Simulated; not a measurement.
Single-point calculation of C$_{4}$HIrO$_{4}$

System: C$_{4}$HIrO$_{4}$ (IrH(CO)4), multiplicity 3.
Method: UKS PBE0-D4/def2-TZVP.

The geometry comes from this level: PBE-D4/def2-SVP.

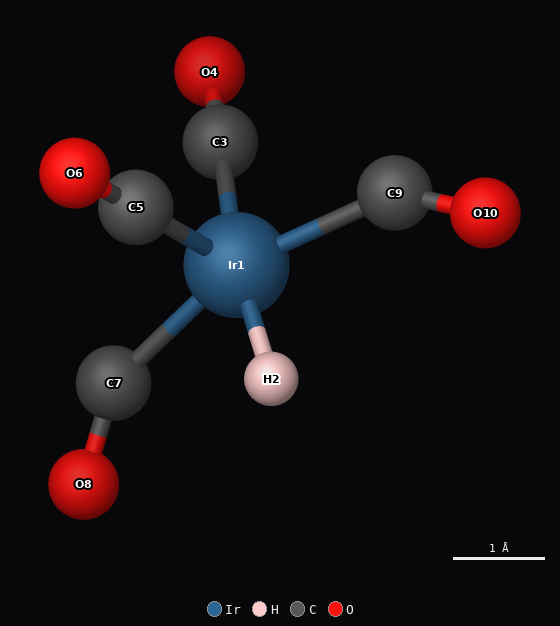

*The structure as given in the input (ball-and-stick view, seen at a tilt; atoms are numbered from 1 in the order of the input). Sticks mark near contacts.*

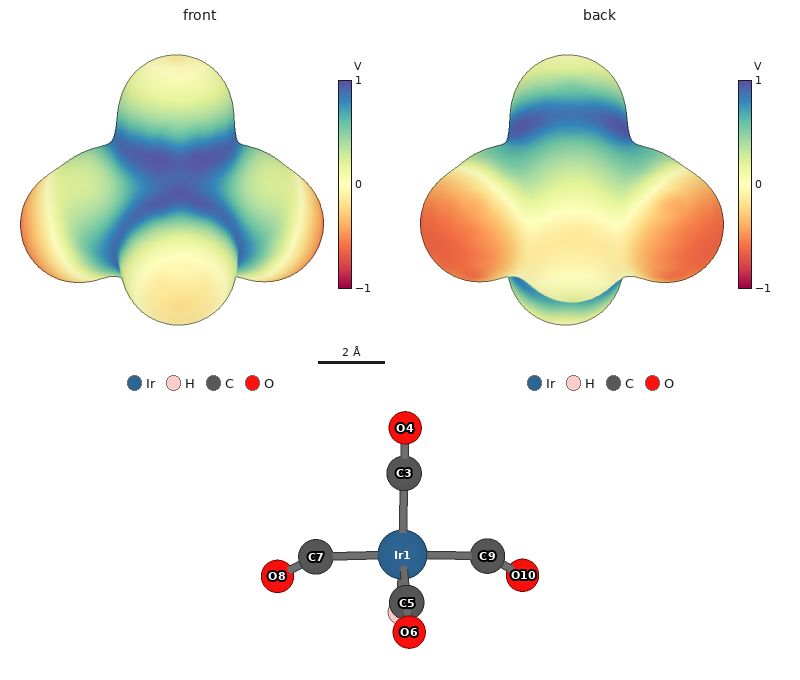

*The molecular electrostatic potential painted on the density surface at 0.001 e/bohr³, seen face on and from behind; red is negative and blue positive. The bare structure is drawn below in the same view.*

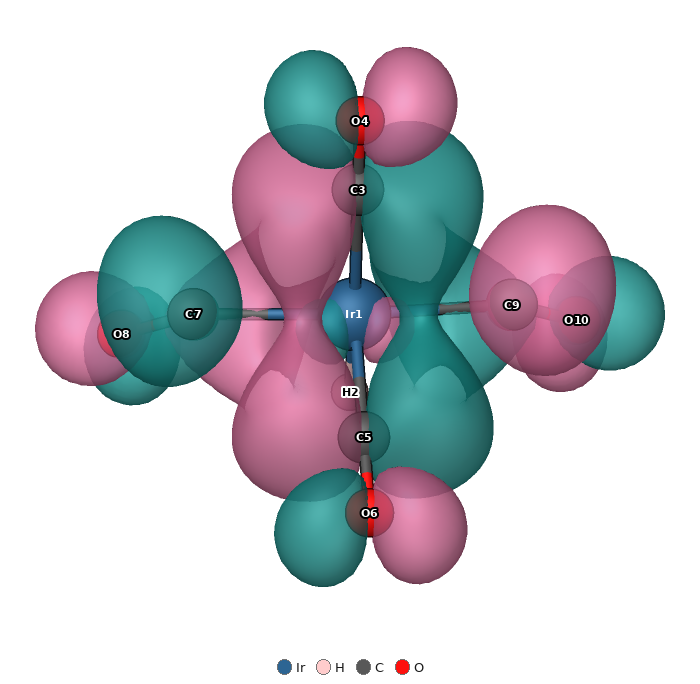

*The LUMO (α) at ±0.06 Å⁻³ᐟ² (teal and pink are the two phases), seen at a tilt.*

Its weight (Hirshfeld) is mainly on C3 (15 %), C5 (15 %), C7 (15 %), C9 (15 %) and Ir1 (10 %). Its energy is −2.19 eV.

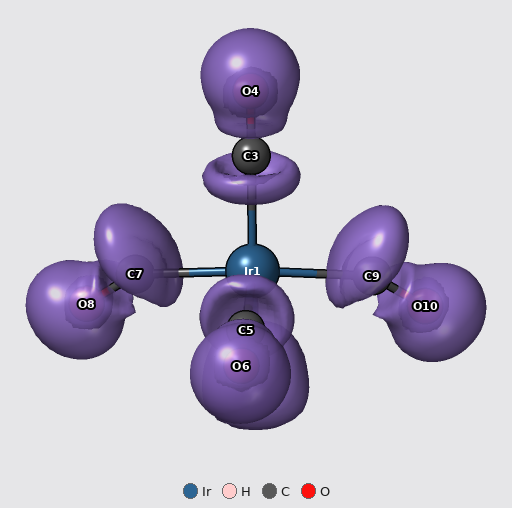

*Isosurface of the ELF at 0.75 (purple), seen face on. Only the valence region is drawn (cores and ρ < 0.01 e/Å³ removed).*

Values along some short contacts: C–O (1.15 Å): the ELF peaks at about 0.95 between the atoms (a multiple bond by its length, whose ELF region spreads away from the axis). C–Ir (1.90 Å): the ELF peaks at about 0.80 in the valence shell of C, 0.6 Å from its nucleus, and is about 0.25 at the midpoint.

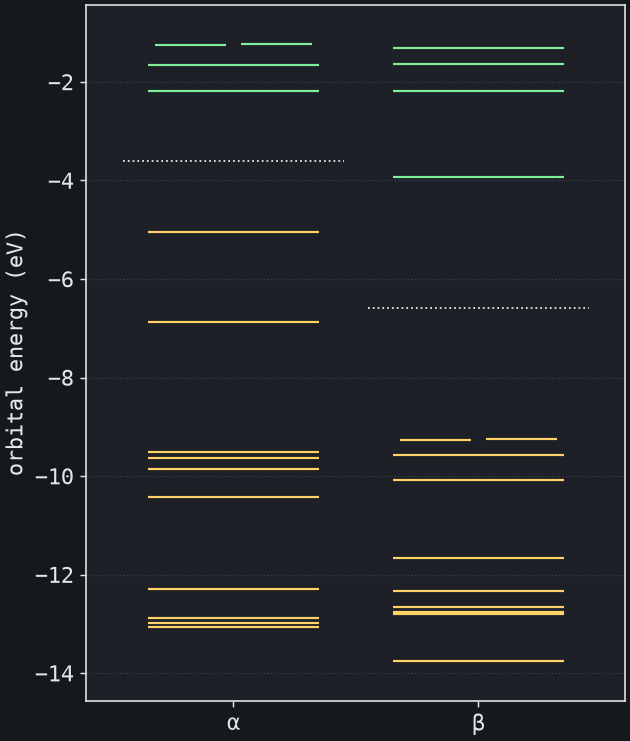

*Orbital energies near the frontier for α and β spins; the dotted line parts filled from empty levels, and levels within 0.02 eV of each other stand side by side.*

α: highest filled −5.04 eV, lowest empty −2.19 eV, 2.85 eV apart; β: highest filled −9.26 eV, lowest empty −3.92 eV, 5.34 eV apart.

These pictures come from the run below.

Input:
```yaml
crystal:
  periodic: [false, false, false]
  atoms:
    - {symbol: Ir, position_ang: [-0.240297, -0.001391, 0.035520]}
    - {symbol: H, position_ang: [-0.625220, -0.011949, 1.620095]}
    - {symbol: C, position_ang: [-0.233569, 0.005214, -2.003061]}
    - {symbol: O, position_ang: [-0.203071, 0.008161, -3.154433]}
    - {symbol: C, position_ang: [1.585627, 0.009192, 0.559655]}
    - {symbol: O, position_ang: [2.693399, 0.017852, 0.889290]}
    - {symbol: C, position_ang: [-0.536738, 2.015551, 0.196960]}
    - {symbol: O, position_ang: [-0.983179, 2.875786, 0.850002]}
    - {symbol: C, position_ang: [-0.509586, -2.024376, 0.179636]}
    - {symbol: O, position_ang: [-0.947366, -2.894029, 0.826337]}
basis:
  gaussian: {orbitals: def2-TZVP, initial_orbitals: start.molden}
magnetization: {spin_polarized: true, initial_magnetization: 2}
hamiltonian: {xc: pbe0, dispersion: d4}
scf: {omitted_lower_state_checks: [starts]}
output: {orbitals: {seedname: orbitals}}
```

Launch command:
```bash
dft run in.yaml --threads 4 --pin off --events-out ev --progress --plain --max-ram 8704MiB
```

What the program printed:
```
Functional definition: PBE0
  name "PBE0"
  cite "Adamo & Barone, J. Chem. Phys. 110, 6158 (1999) doi:10.1063/1.478522"
  cite "Perdew, Burke & Ernzerhof, Phys. Rev. Lett. 77, 3865 (1996) doi:10.1103/PhysRevLett.77.3865"
  parent pbe
  parameter a = 0.25
  parameter kappa = 0.804
  parameter beta = 0.06672455060314922
  exchange = (1 - a)*pbe_x(kappa = kappa, mu = beta*pi^2/3) + a*exact_x
  correlation = pbe_c(beta = beta)
these checks for a lower state are left out or cut short: starts
1779 factors; their error is unknown
mean field evaluation 1: about -15175.9852 eV, gradient 1.5e2 eV
mean field evaluation 2: about -15182.9550 eV, gradient 6.3e0 eV
mean field evaluation 4: about -15183.2438 eV, gradient 3.2e-1 eV
mean field evaluation 8: about -15183.2453 eV, gradient 4.0e-5 eV
mean field -15183.24525097 eV, -557.9739713999 hartree, gradient 4.0e-5 eV, S^2 2.016394; 0 other end points of the search recorded, 0 dependent functions left out
reference -15183.24528478 eV, -557.9739726424 hartree; 38, 36 occupied and 256, 258 virtual orbitals, 1779 factors
Total energy: -15183.52790423 eV, -557.9843587156 hartree
Checks for a lower state left out: starts
```

Key numbers:

| quantity | value |
| --- | --- |
| outcome | converged |
| total energy | −15183.5279 eV |
| mean-field energy | −15183.2453 eV |
| dispersion energy | −0.2826 eV |
| ⟨S²⟩ | 2.016 |
| SCF solution under orbital rotations | stable |
| HOMO (either spin) | −5.04 eV |
| LUMO (either spin) | −3.92 eV |
| hardware | 4 threads of Intel Xeon @ 2.50GHz, 54 GiB of memory available, shared host |
| wall time | 15 s (CPU time 56 s) |
| peak memory | 1.4 GiB |
